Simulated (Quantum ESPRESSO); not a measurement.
# Electron bands of CaO

Lime (CaO), cubic, space group Fm3̄m (No. 225), a = 4.813 Å. These bands were taken from a PBE calculation by Quantum ESPRESSO (a plane-wave cutoff of 980 eV). Dots are the computed points. Zero is the top of the valence band.

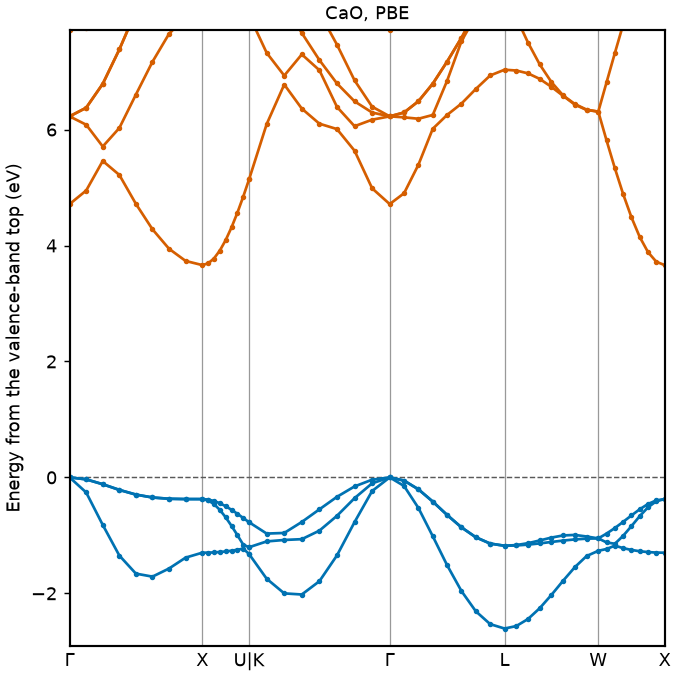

On the lines shown, the highest filled state is at Γ, the lowest empty one at X. The gap between them is 3.66 eV and indirect; the smallest vertical gap is 4.04 eV, at X. The top valence bands (3 of them) reach down to −2.6 eV. PBE as a rule gives too small a gap, so the measured one is probably larger.

```
point  highest filled (eV)  lowest empty (eV)  difference (eV)
    Γ                 0.00               4.71             4.71
    X                −0.37               3.66             4.04
    U                −0.77               5.14             5.91
    K                −0.77               5.14             5.91
    L                −1.18               7.03             8.21
    W                −1.05               6.31             7.36
```

Wall times in the study that this comes from, which may hold more runs than are used here (Quantum ESPRESSO's pw.x, PBE, CaO, 2 atoms, cutoff 72 Ry), all on 4 MPI ranks of Intel Xeon 6975P-C (Granite Rapids), shared host:

| run | k-mesh | wall time |
| --- | --- | --- |
| SCF | 8×8×8 | 4.7 s |
| bands at fixed density | – | 3.3 s |

Each time is that of one step. Some steps read the files of earlier runs, which need not all be listed here.

[This study's Quantum ESPRESSO runs used version 7.5.]
